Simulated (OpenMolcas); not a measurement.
Multiconfigurational calculation, with input and output: Co²⁺

Co²⁺, among 6 point charges of −1.5 e at 1.8 Å, trigonal antiprism (D3d), axial distortion 0.89, whose field is part of the energies. Computed at this level: state-averaged CASSCF, active space 7 electrons in the shell 3d, basis ANO-RCC-VDZP, DKH2 scalar Hamiltonian, spin-orbit coupling by RASSI with atomic mean-field integrals (OpenMolcas).

## The input
```
&GATEWAY
Coord
1

Co 0.0 0.0 0.0
Basis=ANO-RCC-VDZP
Group=XYZ
NoMove
AngMom=0.0 0.0 0.0
AMFI
XField
3 Angstrom 0
0.000000 1.352580 1.187656 -1.500000
1.171369 -0.676290 1.187656 -1.500000
1.171369 0.676290 -1.187656 -1.500000
&SEWARD
&RASSCF
FileOrb=start.orb
Symmetry=1
Spin=4
nActEl=7 0 0
Inactive=3 6
Ras2=5 0
CIRoot=10 10 1
SDav=10
CIMx=300
Iter=120 100
PrWF=0.3
OrbListing=Nothing
MaxOrb=0
SupSym
1
10 4 5 6 7 8 11 12 13 14 15
0
>>> COPY $Project.JobIph JOB001
&RASSCF
FileOrb=start.orb
Symmetry=1
Spin=2
nActEl=7 0 0
Inactive=3 6
Ras2=5 0
CIRoot=40 40 1
SDav=40
CIMx=300
Iter=120 100
PrWF=0.3
OrbListing=Nothing
MaxOrb=0
SupSym
1
10 4 5 6 7 8 11 12 13 14 15
0
>>> COPY $Project.JobIph JOB002
&RASSI
NrOfJobIphs=2 10 40
1 2 3 4 5 6 7 8 9 10
1 2 3 4 5 6 7 8 9 10 11 12 13 14 15 16 17 18 19 20 21 22 23 24 25 26 27
28 29 30 31 32 33 34 35 36 37 38 39 40
IphNames
JOB001
JOB002
EJob
SpinOrbit
DIPRint=1.0
SOCoupling=1000.0
Subsets=2
Property=9
'ANGMOM' 1 'ANGMOM' 2 'ANGMOM' 3 'MLTPL  1' 1 'MLTPL  1' 2 'MLTPL  1' 3
'AMFI' 1 'AMFI' 2 'AMFI' 3
SOProperty=3
'ANGMOM' 1 'ANGMOM' 2 'ANGMOM' 3
```

The file start.orb holds starting orbitals from an earlier step. A driver script formed the levels outside the program, from RASSI's spin-orbit matrix and the active-space energies, averaged over the components of each term or state.

Launched with:
```bash
OMP_NUM_THREADS=1 MOLCAS_MEM=1689 MOLCAS_PROJECT=a pymolcas a.inp > a.log  # once for each step of the input, in one work folder
```

## Output (extracts)
```
--- SEWARD ---
Basis set label: CO.ANO-RCC...5S4P2D1F.

      Electronic valence basis set:
      ------------------
      Associated Effective Charge  27.000000 au
      Associated Actual Charge     27.000000 au
      Nuclear Model: Point charge

      Shell  nPrim  nBasis  Cartesian Spherical Contaminant
         s      21       5        X
         p      15       4        X
         d      10       2                 X
         f       6       1                 X
                  Relativistic Douglas-Kroll-Hess integrals:
                    - DKH order of Hamiltonian: 2
                    - DKH order of Properties : 0
                  Atomic mean-field integrals
--- RASSCF ---
Wave function specifications:
      -----------------------------

      Number of closed shell electrons          18
      Number of electrons in active shells       7
      Max number of holes in RAS1 space          0
      Max nr of electrons in RAS3 space          0
      Number of inactive orbitals                9
      Number of active orbitals                  5
      Number of secondary orbitals              20
      Spin quantum number                      1.5
      State symmetry                             1
Orbital specifications:
      -----------------------

      Symmetry species                           1   2
                                                ag  au
      Frozen orbitals                            0   0
      Inactive orbitals                          3   6
      Active orbitals                            5   0
      RAS1 orbitals                              0   0
      RAS2 orbitals                              5   0
      RAS3 orbitals                              0   0
      Secondary orbitals                         7  13
      Deleted orbitals                           0   0
      Number of basis functions                 15  19
      Number of CSFs                            10
      Number of root(s) required                10
      Iter CI   SX   CI       RASSCF       Energy    max ROT     max BLB   max BLB  Level Ln srch  Step   QN
          iter iter root      energy       change     param      element    value   shift minimum  type update
 Nr of preliminary CI iterations:   1
      Total energies have been shifted. Add                -1000.00 au
        1   1    6    0  -396.23488055    0.00E+00  -9.40E-02    7  14 1  2.36E-01*  0.00   0.00    SX    NO
        2   1    7    0  -396.25345981   -1.86E-02*  7.53E-02    5  11 2  2.23E-01*  0.00   0.00    SX    NO
        3   1    6    0  -396.25535642   -1.90E-03* -6.81E-02    6  12 2 -1.98E-01*  0.00   0.00    SX    NO
        4   1    7    0  -396.26173047   -6.37E-03*  6.52E-02    5  11 2  1.86E-01*  0.00   0.00    SX    NO
        5   1    6    0  -396.26229278   -5.62E-04* -2.82E-02    6  12 2 -1.78E-01*  0.00   0.51    LS   YES
        6   1    6    0  -396.28955382   -2.73E-02*  4.58E-03    6  12 2 -1.92E-02*  0.00   1.14    QN   YES
        7   1    5    0  -396.28999012   -4.36E-04*  3.44E-04    5  11 2  1.67E-03*  0.00   0.93    QN   YES
        8   1    4    0  -396.28999268   -2.56E-06*  2.03E-05    5  15 1 -4.40E-05   0.00   1.00    QN   YES
        9   1    3    0  -396.28999269   -6.91E-09  -6.77E-06    5  15 1 -1.12E-05   0.00   1.30    QN   YES
      Convergence after  9 iterations
       10   1    3    0  -396.28999269   -4.15E-10  -6.77E-06    5  11 2 -8.39E-07   0.00   1.30    QN   YES
      Natural orbitals and occupation numbers for root  1
      sym 1:   1.994104   1.994104   1.000000   1.005896   1.005896
      Natural orbitals and occupation numbers for root  2
      sym 1:   1.017031   1.982969   1.982969   1.017031   1.000000
      Natural orbitals and occupation numbers for root  3
      sym 1:   1.982969   1.000000   1.982969   1.017031   1.017031
::    RASSCF root number  1 Total energy:  -1396.33723001
::    RASSCF root number  2 Total energy:  -1396.33225634
::    RASSCF root number  3 Total energy:  -1396.33225634
::    RASSCF root number  4 Total energy:  -1396.31664959
::    RASSCF root number  5 Total energy:  -1396.30795098
::    RASSCF root number  6 Total energy:  -1396.30795098
::    RASSCF root number  7 Total energy:  -1396.28846805
::    RASSCF root number  8 Total energy:  -1396.24023455
::    RASSCF root number  9 Total energy:  -1396.21846502
::    RASSCF root number 10 Total energy:  -1396.21846502
--- RASSCF ---
Wave function specifications:
      -----------------------------

      Number of closed shell electrons          18
      Number of electrons in active shells       7
      Max number of holes in RAS1 space          0
      Max nr of electrons in RAS3 space          0
      Number of inactive orbitals                9
      Number of active orbitals                  5
      Number of secondary orbitals              20
      Spin quantum number                      0.5
      State symmetry                             1
Orbital specifications:
      -----------------------

      Symmetry species                           1   2
                                                ag  au
      Frozen orbitals                            0   0
      Inactive orbitals                          3   6
      Active orbitals                            5   0
      RAS1 orbitals                              0   0
      RAS2 orbitals                              5   0
      RAS3 orbitals                              0   0
      Secondary orbitals                         7  13
      Deleted orbitals                           0   0
      Number of basis functions                 15  19
      Number of CSFs                            40
      Number of root(s) required                40
      Iter CI   SX   CI       RASSCF       Energy    max ROT     max BLB   max BLB  Level Ln srch  Step   QN
          iter iter root      energy       change     param      element    value   shift minimum  type update
 Nr of preliminary CI iterations:   1
      Total energies have been shifted. Add                -1000.00 au
        1   1    5    0  -396.16905007    0.00E+00  -7.07E-03    6  13 1 -1.52E-02*  0.00   0.00    SX    NO
        2   1    6    0  -396.16918121   -1.31E-04* -5.58E-03    4  11 2 -1.86E-02*  0.00   0.00    SX    NO
        3   1    6    0  -396.16918213   -9.21E-07*  5.87E-03    6  12 2  1.59E-02*  0.00   0.00    SX    NO
        4   1    6    0  -396.16917626    5.87E-06*  5.88E-03    4  11 2 -1.65E-02*  0.00   0.00    SX    NO
        5   1    6    0  -396.16917358    2.67E-06* -4.08E-03    4  11 2  1.66E-02*  0.00   0.50    SX   YES
        6   1    5    0  -396.16938050   -2.07E-04* -1.12E-03    4  11 2 -6.32E-03*  0.00   0.72    QN   YES
        7   1    4    0  -396.16941583   -3.53E-05*  1.11E-05    4  11 2 -4.80E-05   0.00   1.01    QN   YES
        8   1    2    0  -396.16941583   -2.96E-09  -1.29E-07    4  11 2  1.44E-06   0.00   1.00    QN   YES
      Convergence after  8 iterations
        9   1    2    0  -396.16941583   -1.82E-12  -1.29E-07    6  12 2  2.20E-07   0.00   1.00    QN   YES
      Natural orbitals and occupation numbers for root  1
      sym 1:   1.920061   0.228865   1.032273   1.937126   1.881675
      Natural orbitals and occupation numbers for root  2
      sym 1:   0.229672   1.030556   1.942734   1.898185   1.898852
      Natural orbitals and occupation numbers for root  3
      sym 1:   1.918313   1.015428   1.132517   1.015428   1.918313
::    RASSCF root number  1 Total energy:  -1396.25861626
::    RASSCF root number  2 Total energy:  -1396.25861625
::    RASSCF root number  3 Total energy:  -1396.24581606
::    RASSCF root number  4 Total energy:  -1396.24382520
::    RASSCF root number  5 Total energy:  -1396.24225536
::    RASSCF root number  6 Total energy:  -1396.24225536
::    RASSCF root number  7 Total energy:  -1396.23778816
::    RASSCF root number  8 Total energy:  -1396.23778816
::    RASSCF root number  9 Total energy:  -1396.22846139
::    RASSCF root number 10 Total energy:  -1396.22168688
::    RASSCF root number 11 Total energy:  -1396.22168688
::    RASSCF root number 12 Total energy:  -1396.21580612
::    RASSCF root number 13 Total energy:  -1396.21580610
::    RASSCF root number 14 Total energy:  -1396.21490291
::    RASSCF root number 15 Total energy:  -1396.20745226
::    RASSCF root number 16 Total energy:  -1396.20745225
::    RASSCF root number 17 Total energy:  -1396.20685704
::    RASSCF root number 18 Total energy:  -1396.20361495
::    RASSCF root number 19 Total energy:  -1396.19514127
::    RASSCF root number 20 Total energy:  -1396.19514126
::    RASSCF root number 21 Total energy:  -1396.19221615
::    RASSCF root number 22 Total energy:  -1396.18393392
::    RASSCF root number 23 Total energy:  -1396.18393392
::    RASSCF root number 24 Total energy:  -1396.17812604
::    RASSCF root number 25 Total energy:  -1396.17812604
::    RASSCF root number 26 Total energy:  -1396.17791500
::    RASSCF root number 27 Total energy:  -1396.17487659
::    RASSCF root number 28 Total energy:  -1396.17487658
::    RASSCF root number 29 Total energy:  -1396.12060442
::    RASSCF root number 30 Total energy:  -1396.12060442
--- RASSI ---
SPIN-FREE ENERGIES:
  (Shifted by EMIN (a.u.) =      -1396.3372300137)

 SF State       Relative EMIN(au)   Rel lowest level(eV)    D:o, cm**(-1)      L_eff

     1             0.0000000000        0.0000000000              0.0000         2.9
     2             0.0049736749        0.1353405883           1091.5955         3.0
     3             0.0049736773        0.1353406529           1091.5960         3.0
     4             0.0205804282        0.5600219820           4516.8819         3.0
     5             0.0292790298        0.7967229876           6426.0043         3.0
     6             0.0292790354        0.7967231421           6426.0055         3.0
     7             0.0487619651        1.3268806669          10702.0143         2.8
    11             0.0786137523        2.1391891768          17253.7243         4.0
    12             0.0786137630        2.1391894686          17253.7266         4.0
    13             0.0914139520        2.4875003560          20063.0434         4.5
    14             0.0934048176        2.5416745680          20499.9879         3.9
    15             0.0949746515        2.5843919251          20844.5266         4.1
    16             0.0949746515        2.5843919251          20844.5266         4.1
     8             0.0969954669        2.6393811139          21288.0443         1.6
    17             0.0994418533        2.7059506798          21824.9641         4.0
    18             0.0994418556        2.7059507412          21824.9646         4.0
    19             0.1087686205        2.9597449449          23871.9529         4.0
    20             0.1155431345        3.1440888603          25358.7868         3.1
    21             0.1155431352        3.1440888796          25358.7870         3.1
     9             0.1187649887        3.2317599813          26065.9021         1.1
    10             0.1187649948        3.2317601469          26065.9035         1.1
    22             0.1214238970        3.3041125615          26649.4650         4.8
    23             0.1214239112        3.3041129478          26649.4682         4.8
    24             0.1223271077        3.3286901746          26847.6969         3.8
    25             0.1297777582        3.5314327057          28482.9256         3.5
    26             0.1297777602        3.5314327601          28482.9261         3.5
    27             0.1303729753        3.5476293880          28613.5607         4.1
    28             0.1336150650        3.6358511428          29325.1171         4.7
    29             0.1420887487        3.8664318232          31184.8758         3.5
    30             0.1420887549        3.8664319902          31184.8771         3.5
    31             0.1450138677        3.9460283646          31826.8652         3.7
    32             0.1532960895        4.1713991019          33644.6027         3.4
    33             0.1532960957        4.1713992694          33644.6041         3.4
    34             0.1591039770        4.3294397713          34919.2867         4.0
    35             0.1591039770        4.3294397713          34919.2867         4.0
    36             0.1593150154        4.3351824180          34965.6043         2.6
    37             0.1623534236        4.4178617180          35632.4578         4.5
    38             0.1623534310        4.4178619201          35632.4594         4.5
    39             0.2166255929        5.8946826781          47543.8221         2.9
    40             0.2166255945        5.8946827226          47543.8225         2.9
Eigenvalues of complex Hamiltonian:
   -----------------------------------
  (Shifted by EMIN (a.u.) =      -1396.3372300137)

 SO State       Relative EMIN(au)   Rel lowest level(eV)    D:o, cm**(-1)     J-value

     1            -0.0011284223        0.0000000000              0.0000         3.2
     2            -0.0011284223        0.0000000000              0.0000         3.2
     3            -0.0008032693        0.0088478633             71.3628         2.5
     4            -0.0008032693        0.0088478633             71.3628         2.5
     5             0.0028966353        0.1095273969            883.3980         2.8
     6             0.0028966353        0.1095273969            883.3980         2.8
     7             0.0043803270        0.1499007050           1209.0307         2.6
     8             0.0043803270        0.1499007050           1209.0307         2.6
     9             0.0053330761        0.1758263298           1418.1350         3.1
    10             0.0053330761        0.1758263298           1418.1350         3.1
    11             0.0066850017        0.2126140993           1714.8484         2.8
    12             0.0066850017        0.2126140993           1714.8484         2.8
    13             0.0206726492        0.5932373761           4784.7821         1.6
    14             0.0206726492        0.5932373761           4784.7821         1.6
    15             0.0206812519        0.5934714694           4786.6702         2.0
    16             0.0206812519        0.5934714694           4786.6702         2.0
    17             0.0285089224        0.8064732340           6504.6453         2.9
    18             0.0285089224        0.8064732340           6504.6453         2.9
    19             0.0289777331        0.8192302236           6607.5374         3.2
    20             0.0289777331        0.8192302236           6607.5374         3.2
    21             0.0293518626        0.8294108042           6689.6493         3.3
    22             0.0293518626        0.8294108042           6689.6493         3.3
    23             0.0300265703        0.8477705368           6837.7305         3.0
    24             0.0300265703        0.8477705368           6837.7305         3.0
    25             0.0489340884        1.3622703138          10987.4511         2.3
    26             0.0489340884        1.3622703138          10987.4511         2.3
    27             0.0490670262        1.3658877365          11016.6276         2.4
    28             0.0490670262        1.3658877365          11016.6276         2.4
    29             0.0776274616        2.1430567766          17284.9186         3.7
    30             0.0776274616        2.1430567766          17284.9186         3.7
    31             0.0789215445        2.1782705657          17568.9370         3.5
    32             0.0789215445        2.1782705657          17568.9370         3.5
    33             0.0905831669        2.4955994771          20128.3672         4.1
    34             0.0905831669        2.4955994771          20128.3672         4.1
    35             0.0937106744        2.5807032902          20814.7758         3.7
    36             0.0937106744        2.5807032902          20814.7758         3.7
    37             0.0940009803        2.5886029187          20878.4906         3.8
    38             0.0940009803        2.5886029187          20878.4906         3.8
    39             0.0958235624        2.6381979038          21278.5011         3.6
    40             0.0958235624        2.6381979038          21278.5011         3.6
    41             0.0964851200        2.6561998032          21423.6962         2.0
Weights of the five most important spin-orbit-free states for each spin-orbit state.

 SO State  Total energy (au)           Spin-free states, spin, and weights
 -------------------------------------------------------------------------------------------------------
    1        -0.001128       1 1.5  0.8275    2 1.5  0.0835    3 1.5  0.0835    4 1.5  0.0017    6 1.5  0.0013
    2        -0.001128       1 1.5  0.8275    2 1.5  0.0835    3 1.5  0.0835    4 1.5  0.0017    6 1.5  0.0013
    3        -0.000803       1 1.5  0.9479    3 1.5  0.0169    2 1.5  0.0169    4 1.5  0.0144    6 1.5  0.0011
    4        -0.000803       1 1.5  0.9479    3 1.5  0.0169    2 1.5  0.0169    4 1.5  0.0144    6 1.5  0.0011
    5         0.002897       2 1.5  0.4740    3 1.5  0.4740    1 1.5  0.0404    4 1.5  0.0072    6 1.5  0.0016
    6         0.002897       2 1.5  0.4740    3 1.5  0.4740    1 1.5  0.0404    4 1.5  0.0072    6 1.5  0.0016
    7         0.004380       2 1.5  0.4303    3 1.5  0.4303    1 1.5  0.1229    4 1.5  0.0050    5 1.5  0.0049
    8         0.004380       2 1.5  0.4303    3 1.5  0.4303    1 1.5  0.1229    4 1.5  0.0050    5 1.5  0.0049
    9         0.005333       3 1.5  0.4726    2 1.5  0.4726    1 1.5  0.0299    4 1.5  0.0116    5 1.5  0.0058
   10         0.005333       3 1.5  0.4726    2 1.5  0.4726    1 1.5  0.0299    4 1.5  0.0116    5 1.5  0.0058
   11         0.006685       3 1.5  0.4931    2 1.5  0.4931    5 1.5  0.0051    6 1.5  0.0051    1 1.5  0.0021
   12         0.006685       3 1.5  0.4931    2 1.5  0.4931    5 1.5  0.0051    6 1.5  0.0051    1 1.5  0.0021
```

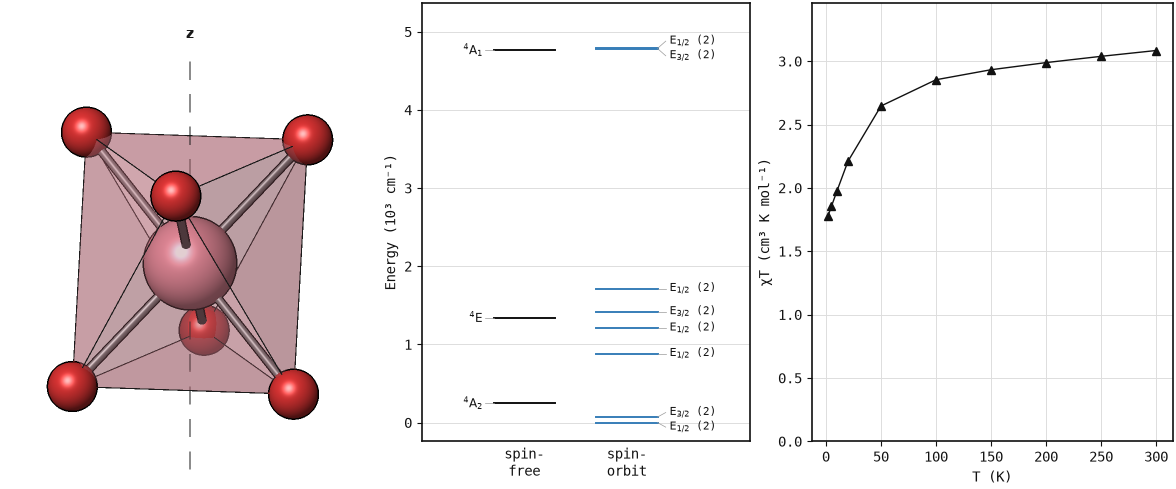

Figure 1. Co²⁺ (3d⁷) among 6 point charges of −1.5 e at 1.8 Å, arranged as: trigonal antiprism (D3d), axial distortion 0.89, with its levels and susceptibility. Labels give the representation in O, Td, D4 or D3 as the site allows (double group for half-integer spin) where it could be assigned and, in brackets, the degeneracy; spin-free states, where drawn, share the zero of the spin-orbit levels. Powder susceptibility by Van Vleck's formula. The ground level is E₁/₂, a Kramers doublet, 100 % from states of spin multiplicity 4. Its principal g values are 2.62, 4.93 and 4.93, easy-plane. The next level lies at 71 cm⁻¹ (E₃/₂). The lowest spin-free state is ⁴A₂, from the free-ion F term; of the same spin there follow at 1,090 cm⁻¹ (⁴E) and 4,520 cm⁻¹ (⁴A₁) above it. χT is 1.78 cm³ K mol⁻¹ at 2 K and 3.08 at 300 K, an effective moment of 4.97 μB.

## Key numbers

| quantity | value |
| --- | --- |
| outcome | converged |
| energy of the lowest spin-free term | −1396.33723 hartree |
| energy of the lowest spin-orbit level | −1396.33836 hartree |
| largest spread among components of a term | 0.0 cm⁻¹ |
| hardware | 1 CPU thread, shared host |
| wall time | 16 s |

## Notes

Without dynamic correlation the splittings between terms come out too large, often by 20 to 50 %. Limits: point charges lack covalency, field too small at true ligand charges; small active space favours high spin, ground spin may be wrong.
